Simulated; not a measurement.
# Phonon dispersion of In₂Pt

Damiaoite (In₂Pt) in the cubic space group Fm3̄m, a = 6.313 Å. The plot shows phonons computed with LDA from force constants that density-functional perturbation theory gave on 3 × 3 × 3 wavevectors (a plane-wave cutoff of 420 eV and 12 × 12 × 12 k-points), at the computed lattice constants. The density of states is smoothed a little.

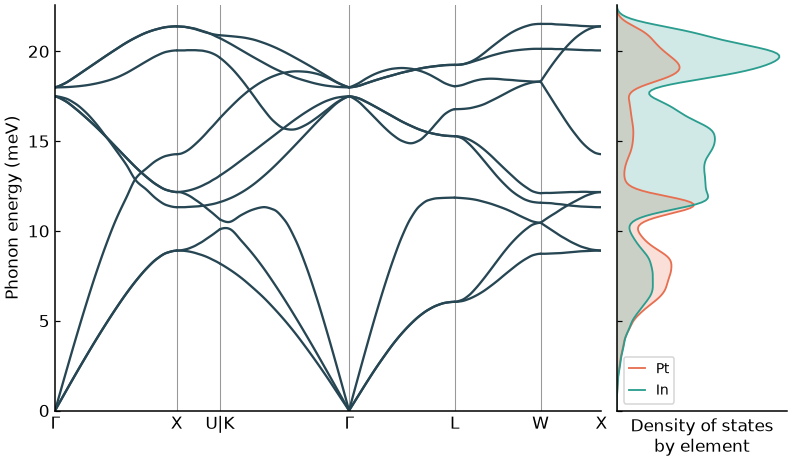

The primitive cell holds three atoms, which makes nine branches: three acoustic ones and six optical ones. The highest frequency on these lines is 21.5 meV, at W. The density of states peaks near 19.6 meV; half of all modes lie below 14.6 meV. Along Γ–X, for example, the two lowest branches coincide: they are the transverse acoustic pair, which reaches 8.9 meV at X. The slopes of the acoustic branches next to Γ give speeds of sound towards X of 1.8 km/s for the two transverse waves and 3.6 km/s for the longitudinal one.

Run time: 7.3 min on 2 threads of Intel Xeon Platinum 8488C (Sapphire Rapids), shared host (DFPT phonons, LDA, In2Pt, 3 atoms, k-mesh 12×12×12, cutoff 420 eV, q-mesh 3×3×3).
